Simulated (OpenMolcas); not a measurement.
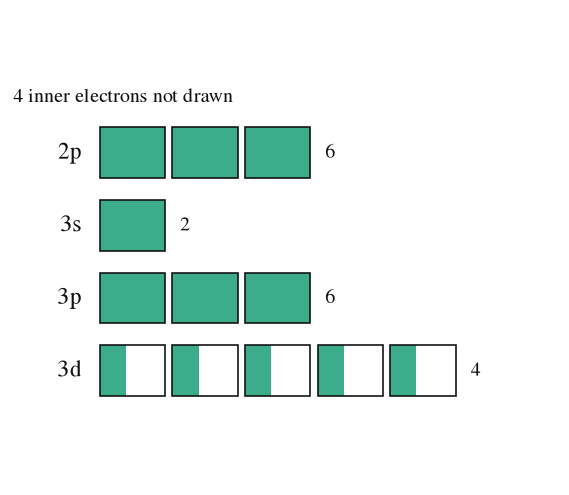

The outer shells of the leading configuration of the lowest level: a box for each of the 2l + 1 orbitals, shaded by the share of the shell that is filled, with the electron count at the right.

**Run report: Mn³⁺, multiconfigurational calculation (part 1 of 2)**

Mn³⁺, among 4 point charges of −3 e at 1.86 Å, tetrahedron (Td), whose field is part of the energies. Computed at this level: state-averaged CASSCF, active space 4 electrons in the shell 3d, basis ANO-RCC-VDZP, DKH2 scalar Hamiltonian, spin-orbit coupling by RASSI with atomic mean-field integrals (OpenMolcas).

Input:
```
&GATEWAY
Coord
1

Mn 0.0 0.0 0.0
Basis=ANO-RCC-VDZP
Group=NoSym
NoMove
AngMom=0.0 0.0 0.0
AMFI
XField
4 Angstrom 0
1.073872 1.073872 1.073872 -3.000000
1.073872 -1.073872 -1.073872 -3.000000
-1.073872 1.073872 -1.073872 -3.000000
-1.073872 -1.073872 1.073872 -3.000000
&SEWARD
&RASSCF
FileOrb=start.orb
Symmetry=1
Spin=5
nActEl=4 0 0
Inactive=9
Ras2=5
CIRoot=5 5 1
SDav=5
CIMx=300
Iter=120 100
PrWF=0.3
OrbListing=Nothing
MaxOrb=0
>>> COPY $Project.JobIph JOB001
&RASSCF
FileOrb=start.orb
Symmetry=1
Spin=3
nActEl=4 0 0
Inactive=9
Ras2=5
CIRoot=45 45 1
SDav=45
CIMx=300
Iter=120 100
PrWF=0.3
OrbListing=Nothing
MaxOrb=0
>>> COPY $Project.JobIph JOB002
&RASSCF
FileOrb=start.orb
Symmetry=1
Spin=1
nActEl=4 0 0
Inactive=9
Ras2=5
CIRoot=50 50 1
SDav=50
CIMx=300
Iter=120 100
PrWF=0.3
OrbListing=Nothing
MaxOrb=0
>>> COPY $Project.JobIph JOB003
&RASSI
NrOfJobIphs=3 5 45 50
1 2 3 4 5
1 2 3 4 5 6 7 8 9 10 11 12 13 14 15 16 17 18 19 20 21 22 23 24 25 26 27
28 29 30 31 32 33 34 35 36 37 38 39 40 41 42 43 44 45
1 2 3 4 5 6 7 8 9 10 11 12 13 14 15 16 17 18 19 20 21 22 23 24 25 26 27
28 29 30 31 32 33 34 35 36 37 38 39 40 41 42 43 44 45 46 47 48 49 50
IphNames
JOB001
JOB002
JOB003
EJob
SpinOrbit
DIPRint=1.0
SOCoupling=1000.0
Subsets=2
Property=9
'ANGMOM' 1 'ANGMOM' 2 'ANGMOM' 3 'MLTPL  1' 1 'MLTPL  1' 2 'MLTPL  1' 3
'AMFI' 1 'AMFI' 2 'AMFI' 3
SOProperty=3
'ANGMOM' 1 'ANGMOM' 2 'ANGMOM' 3
```

The file start.orb holds starting orbitals from an earlier step. A driver script formed the levels outside the program, from RASSI's spin-orbit matrix and the active-space energies, averaged over the components of each term or state.

Run as:
```bash
OMP_NUM_THREADS=1 MOLCAS_MEM=1689 MOLCAS_PROJECT=a pymolcas a.inp > a.log  # once for each step of the input, in one work folder
```

The program's output (extracts):
```
--- SEWARD ---
Basis set label: MN.ANO-RCC...5S4P2D1F.

      Electronic valence basis set:
      ------------------
      Associated Effective Charge  25.000000 au
      Associated Actual Charge     25.000000 au
      Nuclear Model: Point charge

      Shell  nPrim  nBasis  Cartesian Spherical Contaminant
         s      21       5        X
         p      15       4        X
         d      10       2                 X
         f       6       1                 X
                  Relativistic Douglas-Kroll-Hess integrals:
                    - DKH order of Hamiltonian: 2
                    - DKH order of Properties : 0
                  Atomic mean-field integrals
--- RASSCF ---
Wave function specifications:
      -----------------------------

      Number of closed shell electrons          18
      Number of electrons in active shells       4
      Max number of holes in RAS1 space          0
      Max nr of electrons in RAS3 space          0
      Number of inactive orbitals                9
      Number of active orbitals                  5
      Number of secondary orbitals              20
      Spin quantum number                      2.0
      State symmetry                             1
Orbital specifications:
      -----------------------

      Symmetry species                           1
                                                 a
      Frozen orbitals                            0
      Inactive orbitals                          9
      Active orbitals                            5
      RAS1 orbitals                              0
      RAS2 orbitals                              5
      RAS3 orbitals                              0
      Secondary orbitals                        20
      Deleted orbitals                           0
      Number of basis functions                 34
      Number of CSFs                             5
      Number of root(s) required                 5
      Iter CI   SX   CI       RASSCF       Energy    max ROT     max BLB   max BLB  Level Ln srch  Step   QN
          iter iter root      energy       change     param      element    value   shift minimum  type update
 Nr of preliminary CI iterations:   1
      Total energies have been shifted. Add                -1000.00 au
        1   1    7    0  -165.47649873    0.00E+00  -1.52E-01*   8  21 1 -3.33E-01*  0.26   0.00    SX    NO
        2   1    7    0  -165.64533184   -1.69E-01*  3.29E-02    9  22 1  1.85E-01*  0.50   0.00    SX    NO
        3   1    7    0  -165.65964288   -1.43E-02* -1.39E-02    8  21 1 -3.53E-02*  0.41   0.00    SX    NO
        4   1    7    0  -165.66083371   -1.19E-03* -3.75E-03    9  22 1  1.60E-02*  0.44   0.00    SX    NO
        5   1    6    0  -165.66096804   -1.34E-04* -1.17E-03    8  21 1 -4.65E-03*  0.43   0.78    QN   YES
        6   1    6    0  -165.66098431   -1.63E-05* -2.40E-04    9  10 1  3.55E-04*  0.43   1.08    QN   YES
        7   1    5    0  -165.66098480   -4.96E-07*  8.87E-05    9  10 1  1.20E-04*  0.43   1.30    QN   YES
        8   1    4    0  -165.66098484   -4.06E-08*  5.78E-06    7  11 1  1.41E-05   0.43   1.04    QN   YES
        9   1    3    0  -165.66098484   -4.90E-10  -1.62E-06    8  13 1  3.50E-06   0.43   1.29    QN   YES
      Convergence after  9 iterations
       10   1    3    0  -165.66098484   -4.07E-11  -1.62E-06    9  23 1 -3.26E-07   0.43   1.29    QN   YES
      Natural orbitals and occupation numbers for root  1
      sym 1:   1.000000   1.000000   1.000000   0.000000   1.000000
      Natural orbitals and occupation numbers for root  2
      sym 1:   0.000000   1.000000   1.000000   1.000000   1.000000
      Natural orbitals and occupation numbers for root  3
      sym 1:   1.000000   0.000000   1.000000   1.000000   1.000000
::    RASSCF root number  1 Total energy:  -1165.66568899
::    RASSCF root number  2 Total energy:  -1165.66568899
::    RASSCF root number  3 Total energy:  -1165.66568899
::    RASSCF root number  4 Total energy:  -1165.65392863
::    RASSCF root number  5 Total energy:  -1165.65392863
--- RASSCF ---
Wave function specifications:
      -----------------------------

      Number of closed shell electrons          18
      Number of electrons in active shells       4
      Max number of holes in RAS1 space          0
      Max nr of electrons in RAS3 space          0
      Number of inactive orbitals                9
      Number of active orbitals                  5
      Number of secondary orbitals              20
      Spin quantum number                      1.0
      State symmetry                             1
Orbital specifications:
      -----------------------

      Symmetry species                           1
                                                 a
      Frozen orbitals                            0
      Inactive orbitals                          9
      Active orbitals                            5
      RAS1 orbitals                              0
      RAS2 orbitals                              5
      RAS3 orbitals                              0
      Secondary orbitals                        20
      Deleted orbitals                           0
      Number of basis functions                 34
      Number of CSFs                            45
      Number of root(s) required                45
      Iter CI   SX   CI       RASSCF       Energy    max ROT     max BLB   max BLB  Level Ln srch  Step   QN
          iter iter root      energy       change     param      element    value   shift minimum  type update
 Nr of preliminary CI iterations:   1
      Total energies have been shifted. Add                -1000.00 au
        1   1    6    0  -165.49929572    0.00E+00  -1.50E-02   14  27 1 -1.82E-02*  0.43   0.00    SX    NO
        2   1    7    0  -165.50068820   -1.39E-03*  1.72E-03    7  21 1 -1.89E-02*  0.41   0.00    SX    NO
        3   1    6    0  -165.50081807   -1.30E-04*  1.47E-03   11  24 1 -1.74E-03*  0.41   0.00    SX    NO
        4   1    6    0  -165.50083182   -1.37E-05*  2.99E-04    7  21 1 -1.93E-03*  0.41   0.00    SX    NO
        5   1    5    0  -165.50083337   -1.55E-06*  1.41E-04    7  21 1  2.93E-04*  0.41   0.84    QN   YES
        6   1    5    0  -165.50083357   -1.99E-07*  5.41E-05   11  24 1 -2.87E-05   0.41   1.19    QN   YES
        7   1    4    0  -165.50083358   -9.02E-09   5.47E-06   14  27 1  4.71E-06   0.41   1.06    QN   YES
      Convergence after  7 iterations
        8   1    4    0  -165.50083358   -1.23E-10   5.47E-06   14  27 1  1.37E-06   0.41   1.06    QN   YES
      Natural orbitals and occupation numbers for root  1
      sym 1:   0.240638   0.735394   1.095954   0.348604   1.579408
      Natural orbitals and occupation numbers for root  2
      sym 1:   0.241234   0.377859   1.135643   0.703726   1.541538
      Natural orbitals and occupation numbers for root  3
      sym 1:   0.805877   0.245230   1.673207   0.277441   0.998246
::    RASSCF root number  1 Total energy:  -1165.56604263
::    RASSCF root number  2 Total energy:  -1165.56604263
::    RASSCF root number  3 Total energy:  -1165.56604263
::    RASSCF root number  4 Total energy:  -1165.56131678
::    RASSCF root number  5 Total energy:  -1165.56131678
::    RASSCF root number  6 Total energy:  -1165.56131678
::    RASSCF root number  7 Total energy:  -1165.55586545
::    RASSCF root number  8 Total energy:  -1165.55586545
::    RASSCF root number  9 Total energy:  -1165.55586545
::    RASSCF root number 10 Total energy:  -1165.55215928
::    RASSCF root number 11 Total energy:  -1165.55215928
::    RASSCF root number 12 Total energy:  -1165.54502868
::    RASSCF root number 13 Total energy:  -1165.54502868
::    RASSCF root number 14 Total energy:  -1165.54502868
::    RASSCF root number 15 Total energy:  -1165.54170576
::    RASSCF root number 16 Total energy:  -1165.54170576
::    RASSCF root number 17 Total energy:  -1165.54170576
::    RASSCF root number 18 Total energy:  -1165.53693891
::    RASSCF root number 19 Total energy:  -1165.53693891
::    RASSCF root number 20 Total energy:  -1165.53693891
::    RASSCF root number 21 Total energy:  -1165.53510410
::    RASSCF root number 22 Total energy:  -1165.53290092
::    RASSCF root number 23 Total energy:  -1165.53290092
::    RASSCF root number 24 Total energy:  -1165.53290092
::    RASSCF root number 25 Total energy:  -1165.52808518
::    RASSCF root number 26 Total energy:  -1165.52808518
::    RASSCF root number 27 Total energy:  -1165.52116522
::    RASSCF root number 28 Total energy:  -1165.52116522
::    RASSCF root number 29 Total energy:  -1165.52116522
::    RASSCF root number 30 Total energy:  -1165.52093908
--- RASSCF ---
Wave function specifications:
      -----------------------------

      Number of closed shell electrons          18
      Number of electrons in active shells       4
      Max number of holes in RAS1 space          0
      Max nr of electrons in RAS3 space          0
      Number of inactive orbitals                9
      Number of active orbitals                  5
      Number of secondary orbitals              20
      Spin quantum number                      0.0
      State symmetry                             1
Orbital specifications:
      -----------------------

      Symmetry species                           1
                                                 a
      Frozen orbitals                            0
      Inactive orbitals                          9
      Active orbitals                            5
      RAS1 orbitals                              0
      RAS2 orbitals                              5
      RAS3 orbitals                              0
      Secondary orbitals                        20
      Deleted orbitals                           0
      Number of basis functions                 34
      Number of CSFs                            50
      Number of root(s) required                50
      Iter CI   SX   CI       RASSCF       Energy    max ROT     max BLB   max BLB  Level Ln srch  Step   QN
          iter iter root      energy       change     param      element    value   shift minimum  type update
 Nr of preliminary CI iterations:   1
      Total energies have been shifted. Add                -1000.00 au
        1   1    6    0  -165.42153350    0.00E+00  -7.54E-03   14  27 1 -9.10E-03*  0.41   0.00    SX    NO
        2   1    6    0  -165.42188641   -3.53E-04*  8.92E-04    9  20 1 -9.76E-03*  0.40   0.00    SX    NO
        3   1    6    0  -165.42192119   -3.48E-05*  8.01E-04    9  20 1  9.47E-04*  0.40   0.00    SX    NO
        4   1    6    0  -165.42192510   -3.92E-06* -1.81E-04    9  20 1 -1.05E-03*  0.40   0.00    SX    NO
        5   1    5    0  -165.42192558   -4.73E-07* -8.54E-05    9  20 1  1.81E-04*  0.40   0.83    QN   YES
        6   1    4    0  -165.42192564   -6.52E-08*  3.60E-05   11  17 1  1.67E-05   0.40   1.19    QN   YES
        7   1    4    0  -165.42192564   -3.25E-09   4.24E-06   14  27 1  2.85E-06   0.40   1.08    QN   YES
      Convergence after  7 iterations
        8   1    4    0  -165.42192564   -5.71E-11   4.24E-06   14  27 1  7.72E-07   0.40   1.08    QN   YES
      Natural orbitals and occupation numbers for root  1
      sym 1:   0.116427   0.116427   1.825359   0.116427   1.825359
      Natural orbitals and occupation numbers for root  2
      sym 1:   0.078872   0.342968   1.599682   0.737241   1.241238
      Natural orbitals and occupation numbers for root  3
      sym 1:   1.035805   0.079443   0.960882   0.118771   1.805099
::    RASSCF root number  1 Total energy:  -1165.52446775
::    RASSCF root number  2 Total energy:  -1165.51681805
::    RASSCF root number  3 Total energy:  -1165.51681805
::    RASSCF root number  4 Total energy:  -1165.51681805
::    RASSCF root number  5 Total energy:  -1165.50946145
::    RASSCF root number  6 Total energy:  -1165.50946145
::    RASSCF root number  7 Total energy:  -1165.50946145
::    RASSCF root number  8 Total energy:  -1165.50293830
::    RASSCF root number  9 Total energy:  -1165.50293830
::    RASSCF root number 10 Total energy:  -1165.49944575
::    RASSCF root number 11 Total energy:  -1165.49923691
::    RASSCF root number 12 Total energy:  -1165.49867194
::    RASSCF root number 13 Total energy:  -1165.49867194
::    RASSCF root number 14 Total energy:  -1165.49867194
::    RASSCF root number 15 Total energy:  -1165.49559861
::    RASSCF root number 16 Total energy:  -1165.49559861
::    RASSCF root number 17 Total energy:  -1165.49559861
::    RASSCF root number 18 Total energy:  -1165.49067453
::    RASSCF root number 19 Total energy:  -1165.49067453
::    RASSCF root number 20 Total energy:  -1165.48435498
::    RASSCF root number 21 Total energy:  -1165.48435498
::    RASSCF root number 22 Total energy:  -1165.48435498
::    RASSCF root number 23 Total energy:  -1165.46453733
::    RASSCF root number 24 Total energy:  -1165.46028328
::    RASSCF root number 25 Total energy:  -1165.46028328
::    RASSCF root number 26 Total energy:  -1165.46028328
::    RASSCF root number 27 Total energy:  -1165.44796659
::    RASSCF root number 28 Total energy:  -1165.44796659
::    RASSCF root number 29 Total energy:  -1165.42588887
::    RASSCF root number 30 Total energy:  -1165.42273572
```

(Continued in part 2.) Outcome of the run: converged.

Cost: the OpenMolcas run behind this took 20 s of wall time on one thread of Arm Neoverse V2. The host was shared with other jobs, which can slow a run.
